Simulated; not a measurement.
**BH₃Br (doublet): wB97M-V, B2PLYP, RPA-PBE over a scan of the distance B1–H4 along a hydrogen transfer, cc-pVDZ**

Aim: run BH₃Br (doublet) with these functionals over a scan of the distance B1–H4 along a hydrogen transfer, and hold them against the top wave-function level at the same points.

The runs use an electronic-structure code, Gaussian basis; cc-pVDZ, all electrons in the functionals, frozen cores in the correlation of double hybrids and RPA.

To be run: wB97M-V, B2PLYP, RPA-PBE, at 1.110 Å; 1.194 Å; 1.310 Å; 1.426 Å; 1.542 Å; 1.658 Å; 1.775 Å; 1.891 Å; 2.007 Å.

8 further runs of the same task are left out: 1 for a known fault of the program, 5 that didn't finish, 2 set aside as unsound or not needed.

**1. The system**

The geometry derives from fragments relaxed apart (PBE0/def2-TZVP) and kept rigid, so it is no stationary point. A hydrogen atom is moved between rigid fragments. No spin-orbit coupling is included. The filled d shell of Br may be among the frozen orbitals whatever the setting's name suggests; the logs give the count.

5 atoms, charge 0, spin multiplicity 2.

Atoms are counted from 1 here; the program's logs count them from 0.

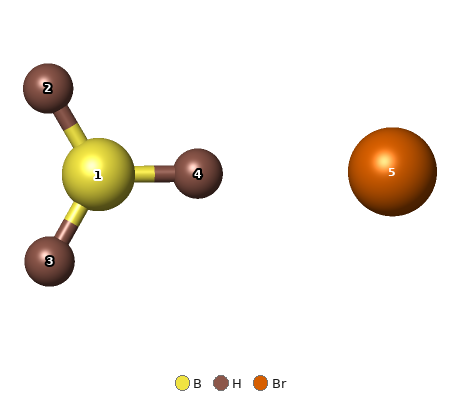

The structure; boron yellow, hydrogen brown, bromine orange; atoms are numbered from 1 in the order of the file.

No dispersion term is added; wB97M-V holds VV10 nonlocal correlation.

The geometry shown and the zero of energy belong to the point 1.194 Å. The yardstick, UCCSDT(Q), and other wave-function levels (R restricted, U unrestricted, valence and pair active spaces) come from earlier runs.

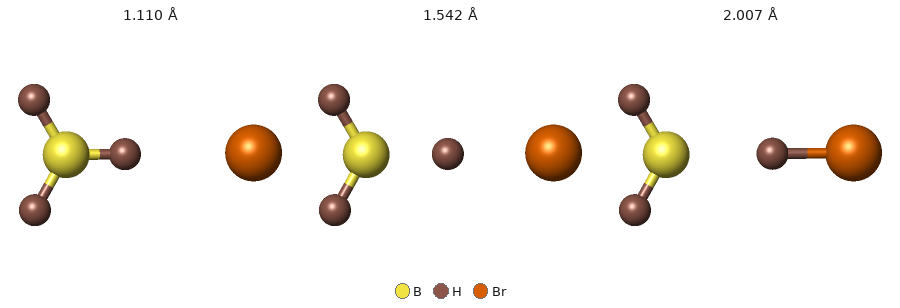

Three points of the scan; sticks are drawn by distance.

**2. wB97M-V, 1.110 Å**

Contents of in.yaml:

```yaml
crystal:
  periodic: [false, false, false]
  atoms:
    - {symbol: B, position_ang: [-3.014080, 0.000000, 0.000000]}
    - {symbol: H, position_ang: [-3.610813, 1.033571, 0.000000]}
    - {symbol: H, position_ang: [-3.610814, -1.033571, 0.000000]}
    - {symbol: H, position_ang: [-1.904080, 0.000000, 0.000000]}
    - {symbol: Br, position_ang: [0.522920, 0.000000, 0.000000]}
basis:
  gaussian: {orbitals: cc-pVDZ}
magnetization: {spin_polarized: true, initial_magnetization: 1}
hamiltonian: {xc: {name: wB97M-V}}
output: {forces: true, orbitals: {seedname: orbitals}}
```

On the command line:

```console
$ dft run in.yaml --threads 1 --pin off --events-out ev --progress --plain --max-ram 2393MiB
```

Standard output:

```text
Functional definition: wB97M-V
  name "wB97M-V"
  cite "Mardirossian & Head-Gordon, J. Chem. Phys. 144, 214110 (2016) doi:10.1063/1.4952647"
  cite "Becke, J. Chem. Phys. 107, 8554 (1997) doi:10.1063/1.475007"
  cite "Vydrov & Van Voorhis, J. Chem. Phys. 133, 244103 (2010) doi:10.1063/1.3521275"
  # Of w^i u^j: cxij and so on, Table III.
  parameter omega = 0.3/bohr
  parameter cx = 0.15
  parameter cx01 = 1.007
  parameter cx10 = 0.259
  parameter css00 = 0.443
  parameter css04 = -1.437
  parameter css10 = -4.535
  parameter css20 = -3.390
  parameter css43 = 4.278
  parameter cos00 = 1.000
  parameter cos10 = 1.358
  parameter cos20 = 2.924
  parameter cos21 = -8.812
  parameter cos60 = -1.390
  parameter cos61 = 9.142
  parameter b = 6.0
  parameter c = 0.01
  gx(w, u) = 1 - cx + cx01*u + cx10*w
  gss(w, u) = css00 + css04*u^4 + css10*w + css20*w^2 + css43*w^4*u^3
  gos(w, u) = cos00 + cos10*w + (cos20 + cos21*u)*w^2 + (cos60 + cos61*u)*w^6
  exchange = spin_sum(e_x_unif_sr(omega)*gx(b97_w, b97_u_x)) + cx*exact_x_sr(omega) + exact_x_lr(omega)
  correlation = spin_sum(e_c_pw_mod_same_spin*gss(b97_w, b97_u_same))
      + integral(e_c_pw_mod_opposite_spin*gos(b97_w_opposite, b97_u_opposite)) + vv10(b, c)
574 factors; integrals over basis functions are off by at most 1.1e-3 eV
157 factors; integrals over basis functions are off by at most 1.2e-5 eV
mean field evaluation 1: about -70762.9630 eV, gradient 5.1e0 eV
mean field evaluation 2: about -70763.2932 eV, gradient 1.8e0 eV
mean field evaluation 4: about -70763.3577 eV, gradient 2.5e-1 eV
mean field evaluation 8: about -70763.3736 eV, gradient 1.3e-2 eV
mean field evaluation 16: about -70763.3736 eV, gradient 5.0e-5 eV
mean field evaluation 32: about -70763.3736 eV, gradient 9.1e-6 eV
mean field -70763.37362260 eV, -2600.5060154930 hartree, gradient 9.1e-6 eV, S^2 0.751705; 2 other end points of the search recorded, 0 dependent functions left out
the calculation of the forces begins
reference -70763.37365693 eV, -2600.5060167548 hartree; 22, 21 occupied and 34, 35 virtual orbitals, 574 factors
Total energy: -70763.37365693 eV, -2600.5060167548 hartree
Atom 0 at    -3.014080     0.000000     0.000000 Å, force    -2.852752     0.000000     0.000000 eV/Å
Atom 1 at    -3.610813     1.033571     0.000000 Å, force    -0.049885     0.145332     0.000000 eV/Å
Atom 2 at    -3.610814    -1.033571     0.000000 Å, force    -0.049885    -0.145332    -0.000000 eV/Å
Atom 3 at    -1.904080     0.000000     0.000000 Å, force     2.885993    -0.000000     0.000000 eV/Å
Atom 4 at     0.522920     0.000000     0.000000 Å, force     0.066528    -0.000000    -0.000000 eV/Å
Dipole moment:    -0.101291     0.000000    -0.000000 e Å
```

Wall time 7.5 s (1 thread of Intel Xeon 6975P-C, shared host); peak memory 0.25 GiB.

From the report: ⟨S²⟩ of the determinant 0.752 (pure doublet: 0.75).

**3. wB97M-V, 1.194 Å**

Contents of in.yaml:

```yaml
crystal:
  periodic: [false, false, false]
  atoms:
    - {symbol: B, position_ang: [-3.014978, 0.000000, 0.000000]}
    - {symbol: H, position_ang: [-3.611711, 1.033571, 0.000000]}
    - {symbol: H, position_ang: [-3.611711, -1.033571, 0.000000]}
    - {symbol: H, position_ang: [-1.821512, 0.000000, 0.000000]}
    - {symbol: Br, position_ang: [0.522022, 0.000000, 0.000000]}
basis:
  gaussian: {orbitals: cc-pVDZ}
magnetization: {spin_polarized: true, initial_magnetization: 1}
hamiltonian: {xc: {name: wB97M-V}}
output: {orbitals: {seedname: orbitals}}
```

The command is unchanged.

Standard output, cut to the lines that bear on the results:

```text
Functional definition: wB97M-V
  name "wB97M-V"
  cite "Mardirossian & Head-Gordon, J. Chem. Phys. 144, 214110 (2016) doi:10.1063/1.4952647"
  cite "Becke, J. Chem. Phys. 107, 8554 (1997) doi:10.1063/1.475007"
  cite "Vydrov & Van Voorhis, J. Chem. Phys. 133, 244103 (2010) doi:10.1063/1.3521275"
  # Of w^i u^j: cxij and so on, Table III.
[...]
  gx(w, u) = 1 - cx + cx01*u + cx10*w
[...]
574 factors; integrals over basis functions are off by at most 1.2e-3 eV
157 factors; integrals over basis functions are off by at most 1.2e-5 eV
[...]
mean field -70763.50264003 eV, -2600.5107567964 hartree, gradient 1.4e-5 eV, S^2 0.751896; 2 other end points of the search recorded, 0 dependent functions left out
reference -70763.50267434 eV, -2600.5107580573 hartree; 22, 21 occupied and 34, 35 virtual orbitals, 574 factors
Total energy: -70763.50267434 eV, -2600.5107580573 hartree
```

Run time: 6 s. Hardware: 1 thread of Intel Xeon 6975P-C, shared host.

From the report: ⟨S²⟩ of the determinant 0.752 (pure doublet: 0.75).

**4. wB97M-V, 1.310 Å**

Contents of in.yaml:

```yaml
crystal:
  periodic: [false, false, false]
  atoms:
    - {symbol: B, position_ang: [-3.016231, 0.000000, 0.000000]}
    - {symbol: H, position_ang: [-3.612964, 1.033571, 0.000000]}
    - {symbol: H, position_ang: [-3.612964, -1.033571, 0.000000]}
    - {symbol: H, position_ang: [-1.706231, 0.000000, 0.000000]}
    - {symbol: Br, position_ang: [0.520769, 0.000000, 0.000000]}
basis:
  gaussian: {orbitals: cc-pVDZ}
magnetization: {spin_polarized: true, initial_magnetization: 1}
hamiltonian: {xc: {name: wB97M-V}}
output: {forces: true, orbitals: {seedname: orbitals}}
```

The command is unchanged.

Standard output:

```text
Functional definition: wB97M-V
  name "wB97M-V"
  cite "Mardirossian & Head-Gordon, J. Chem. Phys. 144, 214110 (2016) doi:10.1063/1.4952647"
  cite "Becke, J. Chem. Phys. 107, 8554 (1997) doi:10.1063/1.475007"
  cite "Vydrov & Van Voorhis, J. Chem. Phys. 133, 244103 (2010) doi:10.1063/1.3521275"
  # Of w^i u^j: cxij and so on, Table III.
  parameter omega = 0.3/bohr
  parameter cx = 0.15
  parameter cx01 = 1.007
  parameter cx10 = 0.259
  parameter css00 = 0.443
  parameter css04 = -1.437
  parameter css10 = -4.535
  parameter css20 = -3.390
  parameter css43 = 4.278
  parameter cos00 = 1.000
  parameter cos10 = 1.358
  parameter cos20 = 2.924
  parameter cos21 = -8.812
  parameter cos60 = -1.390
  parameter cos61 = 9.142
  parameter b = 6.0
  parameter c = 0.01
  gx(w, u) = 1 - cx + cx01*u + cx10*w
  gss(w, u) = css00 + css04*u^4 + css10*w + css20*w^2 + css43*w^4*u^3
  gos(w, u) = cos00 + cos10*w + (cos20 + cos21*u)*w^2 + (cos60 + cos61*u)*w^6
  exchange = spin_sum(e_x_unif_sr(omega)*gx(b97_w, b97_u_x)) + cx*exact_x_sr(omega) + exact_x_lr(omega)
  correlation = spin_sum(e_c_pw_mod_same_spin*gss(b97_w, b97_u_same))
      + integral(e_c_pw_mod_opposite_spin*gos(b97_w_opposite, b97_u_opposite)) + vv10(b, c)
574 factors; integrals over basis functions are off by at most 1.2e-3 eV
157 factors; integrals over basis functions are off by at most 1.3e-5 eV
mean field evaluation 1: about -70762.7459 eV, gradient 6.1e0 eV
mean field evaluation 2: about -70763.2518 eV, gradient 3.6e0 eV
mean field evaluation 4: about -70763.3979 eV, gradient 4.1e-1 eV
mean field evaluation 8: about -70763.4166 eV, gradient 3.3e-2 eV
mean field evaluation 16: about -70763.4167 eV, gradient 3.6e-5 eV
mean field -70763.41665340 eV, -2600.5075968459 hartree, gradient 1.4e-5 eV, S^2 0.752538; 2 other end points of the search recorded, 0 dependent functions left out
the calculation of the forces begins
reference -70763.41668770 eV, -2600.5075981065 hartree; 22, 21 occupied and 34, 35 virtual orbitals, 574 factors
Total energy: -70763.41668770 eV, -2600.5075981065 hartree
Atom 0 at    -3.016231     0.000000     0.000000 Å, force     1.401190     0.000000     0.000000 eV/Å
Atom 1 at    -3.612964     1.033571     0.000000 Å, force     0.109929     0.194021    -0.000000 eV/Å
Atom 2 at    -3.612964    -1.033571     0.000000 Å, force     0.109929    -0.194021    -0.000000 eV/Å
Atom 3 at    -1.706231     0.000000     0.000000 Å, force    -1.623070     0.000000     0.000000 eV/Å
Atom 4 at     0.520769     0.000000     0.000000 Å, force     0.002022    -0.000000    -0.000000 eV/Å
Dipole moment:    -0.270497    -0.000000    -0.000000 e Å
```

Run time: 6 s. Hardware: 1 thread of Intel Xeon 6975P-C, shared host.

From the report: ⟨S²⟩ of the determinant 0.753 (pure doublet: 0.75).

From 1.194 Å: +8.3 kJ/mol.

**5. wB97M-V, 1.426 Å**

Contents of in.yaml:

```yaml
crystal:
  periodic: [false, false, false]
  atoms:
    - {symbol: B, position_ang: [-3.017478, 0.000000, 0.000000]}
    - {symbol: H, position_ang: [-3.614211, 1.033571, 0.000000]}
    - {symbol: H, position_ang: [-3.614211, -1.033571, 0.000000]}
    - {symbol: H, position_ang: [-1.591478, 0.000000, 0.000000]}
    - {symbol: Br, position_ang: [0.519522, 0.000000, 0.000000]}
basis:
  gaussian: {orbitals: cc-pVDZ}
magnetization: {spin_polarized: true, initial_magnetization: 1}
hamiltonian: {xc: {name: wB97M-V}}
output: {orbitals: {seedname: orbitals}}
```

The command is unchanged.

Standard output, cut to the lines that bear on the results:

```text
Functional definition: wB97M-V
  name "wB97M-V"
  cite "Mardirossian & Head-Gordon, J. Chem. Phys. 144, 214110 (2016) doi:10.1063/1.4952647"
  cite "Becke, J. Chem. Phys. 107, 8554 (1997) doi:10.1063/1.475007"
  cite "Vydrov & Van Voorhis, J. Chem. Phys. 133, 244103 (2010) doi:10.1063/1.3521275"
  # Of w^i u^j: cxij and so on, Table III.
[...]
  gx(w, u) = 1 - cx + cx01*u + cx10*w
[...]
574 factors; integrals over basis functions are off by at most 1.5e-3 eV
157 factors; integrals over basis functions are off by at most 1.3e-5 eV
[...]
mean field -70763.17172078 eV, -2600.4985957380 hartree, gradient 1.2e-5 eV, S^2 0.754132; 2 other end points of the search recorded, 0 dependent functions left out
reference -70763.17175509 eV, -2600.4985969991 hartree; 22, 21 occupied and 34, 35 virtual orbitals, 574 factors
Total energy: -70763.17175509 eV, -2600.4985969991 hartree
```

Wall time 5.5 s (1 thread of Intel Xeon 6975P-C, shared host).

From the report: ⟨S²⟩ of the determinant 0.754 (pure doublet: 0.75).

From 1.194 Å: +31.9 kJ/mol.

**6. wB97M-V, 1.542 Å**

Contents of in.yaml:

```yaml
crystal:
  periodic: [false, false, false]
  atoms:
    - {symbol: B, position_ang: [-3.018725, 0.000000, 0.000000]}
    - {symbol: H, position_ang: [-3.615459, 1.033571, 0.000000]}
    - {symbol: H, position_ang: [-3.615459, -1.033571, 0.000000]}
    - {symbol: H, position_ang: [-1.476725, 0.000000, 0.000000]}
    - {symbol: Br, position_ang: [0.518275, 0.000000, 0.000000]}
basis:
  gaussian: {orbitals: cc-pVDZ}
magnetization: {spin_polarized: true, initial_magnetization: 1}
hamiltonian: {xc: {name: wB97M-V}}
output: {forces: true, orbitals: {seedname: orbitals}}
```

Launched as before.

Standard output:

```text
Functional definition: wB97M-V
  name "wB97M-V"
  cite "Mardirossian & Head-Gordon, J. Chem. Phys. 144, 214110 (2016) doi:10.1063/1.4952647"
  cite "Becke, J. Chem. Phys. 107, 8554 (1997) doi:10.1063/1.475007"
  cite "Vydrov & Van Voorhis, J. Chem. Phys. 133, 244103 (2010) doi:10.1063/1.3521275"
  # Of w^i u^j: cxij and so on, Table III.
  parameter omega = 0.3/bohr
  parameter cx = 0.15
  parameter cx01 = 1.007
  parameter cx10 = 0.259
  parameter css00 = 0.443
  parameter css04 = -1.437
  parameter css10 = -4.535
  parameter css20 = -3.390
  parameter css43 = 4.278
  parameter cos00 = 1.000
  parameter cos10 = 1.358
  parameter cos20 = 2.924
  parameter cos21 = -8.812
  parameter cos60 = -1.390
  parameter cos61 = 9.142
  parameter b = 6.0
  parameter c = 0.01
  gx(w, u) = 1 - cx + cx01*u + cx10*w
  gss(w, u) = css00 + css04*u^4 + css10*w + css20*w^2 + css43*w^4*u^3
  gos(w, u) = cos00 + cos10*w + (cos20 + cos21*u)*w^2 + (cos60 + cos61*u)*w^6
  exchange = spin_sum(e_x_unif_sr(omega)*gx(b97_w, b97_u_x)) + cx*exact_x_sr(omega) + exact_x_lr(omega)
  correlation = spin_sum(e_c_pw_mod_same_spin*gss(b97_w, b97_u_same))
      + integral(e_c_pw_mod_opposite_spin*gos(b97_w_opposite, b97_u_opposite)) + vv10(b, c)
577 factors; integrals over basis functions are off by at most 1.3e-3 eV
156 factors; integrals over basis functions are off by at most 1.3e-5 eV
mean field evaluation 1: about -70762.0845 eV, gradient 7.7e0 eV
mean field evaluation 2: about -70762.6382 eV, gradient 5.4e0 eV
mean field evaluation 4: about -70762.8643 eV, gradient 5.2e-1 eV
mean field evaluation 8: about -70762.8867 eV, gradient 5.8e-2 eV
mean field evaluation 16: about -70762.8868 eV, gradient 7.9e-5 eV
mean field -70762.88683248 eV, -2600.4881262862 hartree, gradient 1.7e-5 eV, S^2 0.757315; 2 other end points of the search recorded, 0 dependent functions left out
the calculation of the forces begins
reference -70762.88686683 eV, -2600.4881275484 hartree; 22, 21 occupied and 34, 35 virtual orbitals, 577 factors
Total energy: -70762.88686683 eV, -2600.4881275484 hartree
Atom 0 at    -3.018725     0.000000     0.000000 Å, force     2.153649    -0.000000    -0.000000 eV/Å
Atom 1 at    -3.615459     1.033571     0.000000 Å, force     0.311096     0.270913     0.000000 eV/Å
Atom 2 at    -3.615459    -1.033571     0.000000 Å, force     0.311096    -0.270913    -0.000000 eV/Å
Atom 3 at    -1.476725     0.000000     0.000000 Å, force    -2.338688     0.000000    -0.000000 eV/Å
Atom 4 at     0.518275     0.000000     0.000000 Å, force    -0.437153    -0.000000    -0.000000 eV/Å
Dipole moment:    -0.529308     0.000000     0.000000 e Å
```

It took 6.5 s on 1 thread of Intel Xeon 6975P-C, shared host.

From the report: ⟨S²⟩ of the determinant 0.757 (pure doublet: 0.75).

From 1.194 Å: +59.4 kJ/mol.

**7. wB97M-V, 1.658 Å**

Contents of in.yaml:

```yaml
crystal:
  periodic: [false, false, false]
  atoms:
    - {symbol: B, position_ang: [-3.019973, 0.000000, 0.000000]}
    - {symbol: H, position_ang: [-3.616706, 1.033571, 0.000000]}
    - {symbol: H, position_ang: [-3.616706, -1.033571, 0.000000]}
    - {symbol: H, position_ang: [-1.361973, 0.000000, 0.000000]}
    - {symbol: Br, position_ang: [0.517027, 0.000000, 0.000000]}
basis:
  gaussian: {orbitals: cc-pVDZ}
magnetization: {spin_polarized: true, initial_magnetization: 1}
hamiltonian: {xc: {name: wB97M-V}}
output: {orbitals: {seedname: orbitals}}
```

Same command.

Standard output, cut to the lines that bear on the results:

```text
Functional definition: wB97M-V
  name "wB97M-V"
  cite "Mardirossian & Head-Gordon, J. Chem. Phys. 144, 214110 (2016) doi:10.1063/1.4952647"
  cite "Becke, J. Chem. Phys. 107, 8554 (1997) doi:10.1063/1.475007"
  cite "Vydrov & Van Voorhis, J. Chem. Phys. 133, 244103 (2010) doi:10.1063/1.3521275"
  # Of w^i u^j: cxij and so on, Table III.
[...]
  gx(w, u) = 1 - cx + cx01*u + cx10*w
[...]
580 factors; integrals over basis functions are off by at most 1.5e-3 eV
156 factors; integrals over basis functions are off by at most 1.4e-5 eV
[...]
mean field -70762.65965197 eV, -2600.4797775566 hartree, gradient 4.2e-5 eV, S^2 0.760952; 2 other end points of the search recorded, 0 dependent functions left out
reference -70762.65968635 eV, -2600.4797788201 hartree; 22, 21 occupied and 34, 35 virtual orbitals, 580 factors
Total energy: -70762.65968635 eV, -2600.4797788201 hartree
```

Wall time 4.5 s (1 thread of Intel Xeon 6975P-C, shared host).

From the report: ⟨S²⟩ of the determinant 0.761 (pure doublet: 0.75).

From 1.194 Å: +81.3 kJ/mol.

**8. wB97M-V, 1.775 Å**

Contents of in.yaml:

```yaml
crystal:
  periodic: [false, false, false]
  atoms:
    - {symbol: B, position_ang: [-3.021231, 0.000000, 0.000000]}
    - {symbol: H, position_ang: [-3.617964, 1.033571, 0.000000]}
    - {symbol: H, position_ang: [-3.617964, -1.033571, 0.000000]}
    - {symbol: H, position_ang: [-1.246231, 0.000000, 0.000000]}
    - {symbol: Br, position_ang: [0.515769, 0.000000, 0.000000]}
basis:
  gaussian: {orbitals: cc-pVDZ}
magnetization: {spin_polarized: true, initial_magnetization: 1}
hamiltonian: {xc: {name: wB97M-V}}
output: {orbitals: {seedname: orbitals}}
```

The command is unchanged.

Standard output, cut to the lines that bear on the results:

```text
Functional definition: wB97M-V
  name "wB97M-V"
  cite "Mardirossian & Head-Gordon, J. Chem. Phys. 144, 214110 (2016) doi:10.1063/1.4952647"
  cite "Becke, J. Chem. Phys. 107, 8554 (1997) doi:10.1063/1.475007"
  cite "Vydrov & Van Voorhis, J. Chem. Phys. 133, 244103 (2010) doi:10.1063/1.3521275"
  # Of w^i u^j: cxij and so on, Table III.
[...]
  gx(w, u) = 1 - cx + cx01*u + cx10*w
[...]
579 factors; integrals over basis functions are off by at most 1.7e-3 eV
156 factors; integrals over basis functions are off by at most 1.4e-5 eV
[...]
mean field -70762.56568059 eV, -2600.4763241721 hartree, gradient 7.0e-5 eV, S^2 0.760614; 0 other end points of the search recorded, 0 dependent functions left out
reference -70762.56571500 eV, -2600.4763254364 hartree; 22, 21 occupied and 34, 35 virtual orbitals, 579 factors
Total energy: -70762.56571500 eV, -2600.4763254364 hartree
```

It took 4 s on 1 thread of Intel Xeon 6975P-C, shared host.

From the report: ⟨S²⟩ of the determinant 0.761 (pure doublet: 0.75).

From 1.194 Å: +90.4 kJ/mol.

**9. wB97M-V, 1.891 Å**

Contents of in.yaml:

```yaml
crystal:
  periodic: [false, false, false]
  atoms:
    - {symbol: B, position_ang: [-3.022478, 0.000000, 0.000000]}
    - {symbol: H, position_ang: [-3.619211, 1.033571, 0.000000]}
    - {symbol: H, position_ang: [-3.619211, -1.033571, 0.000000]}
    - {symbol: H, position_ang: [-1.131478, 0.000000, 0.000000]}
    - {symbol: Br, position_ang: [0.514522, 0.000000, 0.000000]}
basis:
  gaussian: {orbitals: cc-pVDZ}
magnetization: {spin_polarized: true, initial_magnetization: 1}
hamiltonian: {xc: {name: wB97M-V}}
output: {orbitals: {seedname: orbitals}}
```

Launched as before.

Standard output, cut to the lines that bear on the results:

```text
Functional definition: wB97M-V
  name "wB97M-V"
  cite "Mardirossian & Head-Gordon, J. Chem. Phys. 144, 214110 (2016) doi:10.1063/1.4952647"
  cite "Becke, J. Chem. Phys. 107, 8554 (1997) doi:10.1063/1.475007"
  cite "Vydrov & Van Voorhis, J. Chem. Phys. 133, 244103 (2010) doi:10.1063/1.3521275"
  # Of w^i u^j: cxij and so on, Table III.
[...]
  gx(w, u) = 1 - cx + cx01*u + cx10*w
[...]
578 factors; integrals over basis functions are off by at most 1.8e-3 eV
156 factors; integrals over basis functions are off by at most 1.3e-5 eV
[...]
mean field -70762.61131170 eV, -2600.4780010842 hartree, gradient 4.5e-5 eV, S^2 0.756330; 0 other end points of the search recorded, 0 dependent functions left out
reference -70762.61134612 eV, -2600.4780023491 hartree; 22, 21 occupied and 34, 35 virtual orbitals, 578 factors
Total energy: -70762.61134612 eV, -2600.4780023491 hartree
```

Wall time 3.9 s (1 thread of Intel Xeon 6975P-C, shared host).

From the report: ⟨S²⟩ of the determinant 0.756 (pure doublet: 0.75).

From 1.194 Å: +86.0 kJ/mol.

(Continued in part 2 of 3.)
